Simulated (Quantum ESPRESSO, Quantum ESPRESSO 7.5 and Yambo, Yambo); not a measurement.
## How the form of the self-energy moves the gap of TlBr (Pm-3m)

How much does the gap of TlBr (Pm-3m) depend on the approximation to the self-energy?

Main program and level: Quantum ESPRESSO 7.5 and Yambo 5.3.0; PBE and many-body steps on it, plane waves.

## 1. The starting structure

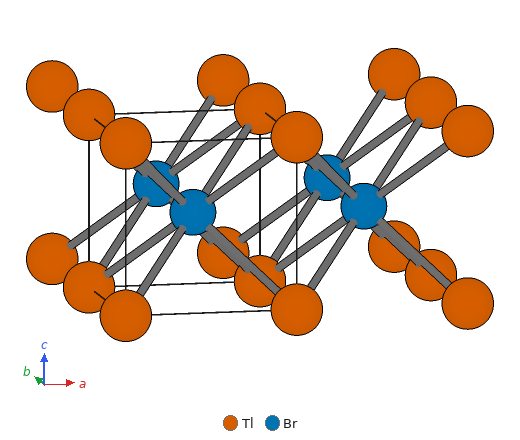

The cell as given, slightly off an axis (thallium orange, bromine blue). 2×2×1 cells are drawn. Some periodic images of atoms are drawn too.

As a file:

```cif
data_structure
_symmetry_space_group_name_H-M 'P 1'
_symmetry_Int_Tables_number 1
_cell_length_a 3.9800
_cell_length_b 3.9800
_cell_length_c 3.9800
_cell_angle_alpha 90.000
_cell_angle_beta 90.000
_cell_angle_gamma 90.000
_cell_volume 63.04
loop_
_atom_site_label
_atom_site_type_symbol
_atom_site_fract_x
_atom_site_fract_y
_atom_site_fract_z
_atom_site_occupancy
Tl1 Tl 0.00000 0.00000 0.00000 1
Br2 Br 0.50000 0.50000 0.50000 1
```

The cell and positions come from the Crystallography Open Database and are kept as given unless a step says otherwise. Spin-orbit coupling is left out unless a step names it.

## 2. Empty states on the mesh, 4×4×4 mesh, 423 bands

This step: Quantum ESPRESSO 7.5; DFT, PBE, plane waves, norm-conserving pseudopotentials.

The sums over transitions need many empty states on a uniform mesh; this step solves for them.

Contents of pw.in:

```
&control
  calculation = 'nscf'
  prefix = 'x'
  outdir = 'o'
  pseudo_dir = 'pseudo'
/
&system
  ibrav = 0
  nat = 2
  ntyp = 2
  ecutwfc = 76.0
  nbnd = 423
  force_symmorphic = .true.
/
&electrons
  conv_thr = 1e-9
  electron_maxstep = 80
  diago_full_acc = .true.
  diago_thr_init = 5e-6
/
ATOMIC_SPECIES
  Tl 204.38 Tl.upf
  Br 79.904 Br.upf
CELL_PARAMETERS angstrom
  3.9800000000 0.0000000000 0.0000000000
  0.0000000000 3.9800000000 0.0000000000
  0.0000000000 0.0000000000 3.9800000000
ATOMIC_POSITIONS crystal
  Tl 0.0000000000 0.0000000000 0.0000000000
  Br 0.5000000000 0.5000000000 0.5000000000
K_POINTS automatic
  4 4 4 0 0 0
```

On the command line:

```bash
$ OMP_NUM_THREADS=1 mpirun -n 8 pw.x -nk 4 -in pw.in > pw.out
```

Log:

```text
Program PWSCF v.7.5 starts

     This program is part of the open-source Quantum ESPRESSO suite
     for quantum simulation of materials; please cite
         "P. Giannozzi et al., J. Phys.:Condens. Matter 21 395502 (2009);
         "P. Giannozzi et al., J. Phys.:Condens. Matter 29 465901 (2017);
         "P. Giannozzi et al., J. Chem. Phys. 152 154105 (2020);
     in publications or presentations arising from this work. More details at

     Atomic positions and unit cell read from directory:
     o/x.save/

     Message from routine setup:
[...]
55.0355  55.1571  55.4642  56.1786  57.0943  57.7847  57.7847  59.0176
     [... 41 further rows ...]
   193.3778 193.5840 194.0394 194.0394 194.0835 194.0835 195.1928 198.3277
   198.3277 198.4755 198.4755 198.5277 198.8349 198.9531 200.5303

          k = 0.0000 0.2500 0.2500 (  4741 PWs)   bands (ev):

     [... further k-points ...]

     highest occupied, lowest unoccupied level (ev):     7.5293    9.3938

     XML data file, pseudopotentials, collected wavefunctions

=------------------------------------------------------------------------------=
   JOB DONE.
=------------------------------------------------------------------------------=
```

It took 58 s on 8 MPI ranks of Arm Neoverse V2, shared host; peak memory 1.2 GiB.

Numbers from this step:

```yaml
gap: 1.864 eV
k_of_the_valence_top: 0, 0, -0.5
k_of_the_conduction_bottom: 0, 0, -0.5
least_direct_gap: 1.864 eV
k_points_computed: 10
lowest_point_of_the_top_converged_band_above_the_valence_top: 189.0483 eV
```

On this mesh the gap is 1.864 eV.

The density comes from a self-consistent run that is not shown.

## 3. Conversion and set-up

This step: Yambo 5.3.0; conversion and set-up on PBE, plane waves, norm-conserving pseudopotentials.

The states are converted to the many-body program's format and the q mesh is built.

On the command line:

```bash
$ (cd o/x.save; p2y > p2y.log; mv SAVE ../..); yambo > setup.log
```

Log:

```text
 Yambo, version 5.3.0

 [02] CORE Variables Setup
 =========================

  [02.01] Unit cells
  ==================

  Cell kind             :  CUB
  Atoms in the cell     :  Tl  Br
  number of Tl atoms    :  1
  number of Br atoms    :  1

  List of atomic masses
  Mass of Tl    :  204.3800
  Mass of Br    :  79.90400

  List of atomic coordinates    : [cc]
  Tl1       :  0.000000  0.000000  0.000000  order 1
  Br1       :  3.760555  3.760555  3.760555  order 2

  Alat factors          :  7.521110  7.521110  7.521110 [a.u.]
  Direct lattice volume :  425.4473 [a.u.]
[...]
IBZ Q-points                                      :  10
 BZ  Q-points                                      :   64

 K/Q-points units:
 rlu = crystal or reduced units; cc = cartesian coordinates; iku = interal k-units

 Q [ 1]         [rlu]:  0.000000  0.000000  0.000000
 Q [ 2]         [rlu]:  0.000000  0.000000  0.250000
 Q [ 3]         [rlu]:  0.000000  0.000000 -0.500000
[...]
Q [ 8]         [rlu]:  0.250000  0.250000 -0.500000
 Q [ 9]         [rlu]:  0.250000 -0.500000 -0.500000
 Q [10]         [rlu]: -0.500000 -0.500000 -0.500000

  [03.01] X indexes
  =================

   [03.01.01] Sigma indexes
   ========================

 [06] Game Over & Game summary
```

## 4. G0W0, Godby-Needs plasmon pole

G0W0 replaces the xc potential by the self-energy, built once from these orbitals. Only a window of levels is corrected, while the sums run over the empty bands that the input names.

This step: G0W0 on PBE, plane waves, norm-conserving pseudopotentials.

Contents of gw2.in:

```
HF_and_locXC
gw0
dyson
ppa
em1d
rim_cut
RandQpts= 1000000
RandGvec= 1 RL
EXXRLvcs= 76 Ry
VXCRLvcs= 304 Ry
Chimod= "HARTREE"
% BndsRnXp
 1 | 184 |
%
NGsBlkXp= 15.5 Ry
% LongDrXp
 1 | 1 | 1 |
%
% GbndRnge
 1 | 184 |
%
DysSolver= "n"
ExtendOut
PPAPntXp= 27.21138 eV
% QPkrange
 3 | 3 | 18 | 21 |
 1 | 1 | 18 | 21 |
%
```

On the command line:

```bash
$ OMP_NUM_THREADS=1 mpirun -n 8 yambo -F gw2.in -J gw2 -C gw2 > gw2.log
```

Log:

```text
 Yambo, version 5.3.0

 [02] CORE Variables Setup
 =========================

  [... cell, symmetries and grids as in the set-up ...]

  [02.05] Energies & Occupations
  ==============================

  [X] === General ===
  [X] Electronic Temperature                        :  0.000000  0.000000 [eV K]
  [X] Bosonic    Temperature                        :  0.000000  0.000000 [eV K]
  [X] Finite Temperature mode                       : no
  [X] El. density                                   :  0.60275E+24 [cm-3]
  [X] Fermi Level                                   :  7.529347 [eV]

  [X] === Gaps and Widths ===
  [X] Conduction Band Min                           :  1.864470 [eV]
  [X] Valence Band Max                              :  0.000000 [eV]
  [X] Filled Bands                                  :  19
  [X] Empty Bands                                   :    20   423
  [X] Direct Gap                                    :  1.864470 [eV]
  [X] Direct Gap localized at k                     :  3
  [X] Indirect Gap                                  :  1.864470 [eV]
  [X] Indirect Gap between kpts                     :  3  3
  [X] Last valence band width                       :  1.916832 [eV]
  [X] 1st conduction band width                     :  5.155642 [eV]

 [03] Transferred momenta grid and indexing
 ==========================================

 IBZ Q-points                                      :  10
 BZ  Q-points                                      :   64

 K/Q-points units:
 rlu = crystal or reduced units; cc = cartesian coordinates; iku = interal k-units

 Q [ 1]         [rlu]:  0.000000  0.000000  0.000000
 Q [ 2]         [rlu]:  0.000000  0.000000  0.250000
 Q [ 3]         [rlu]:  0.000000  0.000000 -0.500000
 Q [ 4]         [rlu]:  0.000000  0.250000  0.250000
 Q [ 5]         [rlu]:  0.000000  0.250000 -0.500000
 Q [ 6]         [rlu]:  0.000000 -0.500000 -0.500000
 Q [ 7]         [rlu]:  0.250000  0.250000  0.250000
 Q [ 8]         [rlu]:  0.250000  0.250000 -0.500000
 Q [ 9]         [rlu]:  0.250000 -0.500000 -0.500000
 Q [10]         [rlu]: -0.500000 -0.500000 -0.500000

 [04] Coloumb potential Random Integration (RIM)
 ===============================================

  [04.01] RIM initialization
  ==========================

  * Diagonal components only detected *

  8 x (sBL volume)        :  0.072879 [a.u.]
  sBZ random points       :  1000000
  Points outside the sBZ  :   7992674
  RL volume               :  0.583034 [a.u.]
  Integrated volume       :  0.583568 [a.u.]

  [04.02] RIM integrals
  =====================

  Gamma point sphere radius             :  0.075768 [a.u.]
  Points outside the sphere             :   799758
  [Int_sBZ(q=0) 1/q^2]*(Vol_sBZ)^(-1/3) =:  7.677921
                                 should be <:  7.795600

  Summary of Coulomb integrals for non-metallic bands |Q|[au] RIM/Bare

  Q [1] 0.100000E-4 0.984904 * Q [2] 0.208852 1.050352
  Q [4] 0.295361 1.048056 * Q [7] 0.361742 1.034451
  Q [3] 0.417703 1.019613 * Q [5] 0.467007 1.017752
  Q [8] 0.511580 1.015471 * Q [6] 0.590722 1.012155
  Q [9] 0.626555 1.010963 * Q [10] 0.723483 1.008585

 [WARNING] [Xp] User bands 1-184 break level degeneracy

 [05] Dipoles
 ============

  [05.01] Setup: observables and procedures
  =========================================

 [06] Dynamic Dielectric Matrix (PPA)
 ====================================

 [SLK-Inversion]  Pools        :  2
 [SLK-Inversion]  BLACS grid   :  2  2

 [WR./gw2//ndb.pp]---------------------------------------------------------------
  Brillouin Zone Q/K grids (IBZ/BZ)                :   10   64   10   64
  RL vectors                                       :   6031 [WF]
  Coulomb cutoff potential                         : none
  Electronic Temperature                           :  0.000000 [K]
  Bosonic    Temperature                           :  0.000000 [K]
  PPA    diel. fun.  energies                      : Perdew, Burke & Ernzerhof(X)+Perdew, Burke & Ernzerhof(C)
  wavefunctions                                    : Perdew, Burke & Ernzerhof(X)+Perdew, Burke & Ernzerhof(C)
  Global Gauge                                     : length
  X matrix size                                    :   485
  X band range                                     :    1  184
  X e/h energy range                               : -1.000000 -1.000000 [eV]
  X Time ordering                                  : R
  X Hxc Kernel                                     : HARTREE
  X Drude frequency                                :  0.000000  0.000000
  X poles                                          :  100.0000 [o/o]
  RL vectors in the sum                            :   6031
  [r,Vnl] included                                 : yes
  Field direction                                  :  0.577350E-5  0.577350E-5  0.577350E-5
  BZ energy Double Grid                            : no
  BZ energy DbGd points                            : 0
  BZ Q point size factor                           : -1.000000
  X Optical Averaged directions                    : none

 [07] Local Exchange-Correlation + Non-Local Fock
 ================================================

 [VXC] Plane waves :   38089
 [EXS] Plane waves :   4801

 QP @ state[ 1 ] K range:  1  1
 QP @ state[ 1 ] b range:  18  21
 QP @ state[ 2 ] K range:  3  3
 QP @ state[ 2 ] b range:  18  21

 [xc] Functional : Perdew, Burke & Ernzerhof(X)+Perdew, Burke & Ernzerhof(C)
 [xc] LIBXC used to calculate xc functional
  PP Number of Atomic Species                      :  2
  NLCC RL compoments                               :   38089
  PP Number of Atomic Species                      :  2
  NLCC RL compoments                               :   38089

 [xc] E_xc :  -27.31938 [Ha]
      E_xc :  -54.63876 [Ry]

  Local XC kind (lXC) : Perdew, Burke & Ernzerhof(X)+Perdew, Burke & Ernzerhof(C)
  Non-Local XC kind (nlXC) : Hartree-Fock

  Corrections @ K [1] :  [eV]
 <18|nlXC|18> = -18.77180  0.46180E-17 <18|lXC|18> = -13.88547  0.23602E-16
 <19|nlXC|19> = -18.77189 -0.12616E-16 <19|lXC|19> = -13.88547  0.47204E-16
 <20|nlXC|20> = -4.239407 -0.71376E-18 <20|lXC|20> = -8.545528  0.000000
 <21|nlXC|21> = -4.239407  0.17141E-17 <21|lXC|21> = -8.545528  0.28323E-15

  Corrections @ K [3] :  [eV]
 <18|nlXC|18> = -19.69449 -0.46031E-17 <18|lXC|18> = -14.77905  0.37763E-15
 <19|nlXC|19> = -18.25607  0.29624E-17 <19|lXC|19> = -14.94127  0.14161E-15
 <20|nlXC|20> = -6.219972 -0.30024E-17 <20|lXC|20> = -9.447301 -0.94408E-16
 <21|nlXC|21> = -5.552751  0.30155E-18 <21|lXC|21> = -10.01644  0.94408E-16

 [08] Dyson equation: Newton solver
 ==================================

  [08.01] G0W0 (W PPA)
  ====================

  [  GW  ] Bands range     :    1  184
  [GW/PPA] G damping       :  0.100000 [eV]

  QP @ state[ 1 ] K range:  1  1
  QP @ state[ 1 ] b range:  18  21
  QP @ state[ 2 ] K range:  3  3
  QP @ state[ 2 ] b range:  18  21

   Sc/G bands                                       :    1  184
   Sc/G damping                                     :  0.100000 ev
   Sc bands terminator                              : no
   Sx RL components                                 :   4801

   QP @ state[ 1 ] K range                          :  1  1
   QP @ state[ 1 ] b range                          :  18  21
   QP @ state[ 2 ] K range                          :  3  3
   QP @ state[ 2 ] b range                          :  18  21
   GF energies kind                                 : Perdew, Burke & Ernzerhof(X)+Perdew, Burke & Ernzerhof(C)
   GF WF`s kind                                     : Perdew, Burke & Ernzerhof(X)+Perdew, Burke & Ernzerhof(C)
   Xs energies kind                                 : Perdew, Burke & Ernzerhof(X)+Perdew, Burke & Ernzerhof(C)
   Xs WF`s kind                                     : Perdew, Burke & Ernzerhof(X)+Perdew, Burke & Ernzerhof(C)

 [11] Game Over & Game summary
```

Numbers from this step:

| Quantity | Value |
| --- | --- |
| G0W0 gap on the points computed | 3.472 eV |
| starting gap on the mesh | 1.864 eV |
| k of the valence top | 0, 0, -0.5 |
| k of the conduction bottom | 0, 0, -0.5 |
| least direct G0W0 gap on the computed points | 3.472 eV |
| Z at the valence top | 0.8086 |
| Z at the conduction bottom | 0.8330 |

The gap on the mesh goes from 1.86 eV to 3.47 eV, a correction of +1.61 eV.

(Continued in part 2 of 2.)

[Paths, hosts, dates, memory and timing lines, banners, echoed tables and standing remarks are left out of the program output.]

[Logs are printed without paths, hosts, clocks, repeated set-up lines and the standing remarks that a program may print on its own settings, such as how far it seeks lower states.]

[Runs of the session that timed out or met a known fault of the program may be left out.]

[Hosts, paths, dates, database ids (printed as entryN), source tags and the programs' standing remarks are cut or masked in the printed files.]
